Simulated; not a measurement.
# Band structure of BaZrO₃

BaZrO₃ in the cubic space group Pm3̄m; a = 4.191 Å. The plot shows bands calculated with the PBE functional (a plane-wave cutoff of 420 eV and 6 × 6 × 6 k-points). Dots are the computed points. Zero is the top of the valence band.

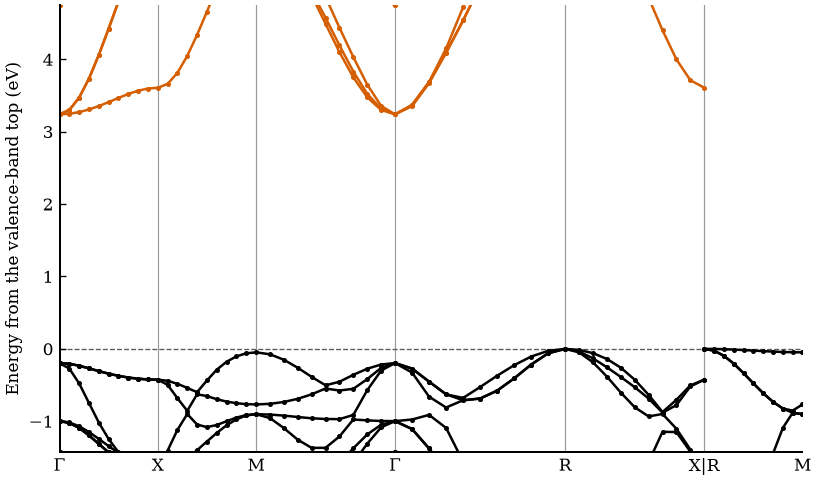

Along this path the valence-band top lies at R and the conduction-band bottom at Γ. The gap between them is 3.24 eV and indirect; the smallest vertical gap is 3.44 eV, at Γ. PBE as a rule gives too small a gap, so the measured one is probably larger. Spin–orbit coupling isn't included.

Run time: 6.6 s on 1 × NVIDIA H100 80GB HBM3 (shared by up to 3 runs) with 3 threads of AMD EPYC 7R13 (Zen 3), shared host (SCF and bands, PBE, BaZrO3, 5 atoms, k-mesh 6×6×6, cutoff 420 eV).
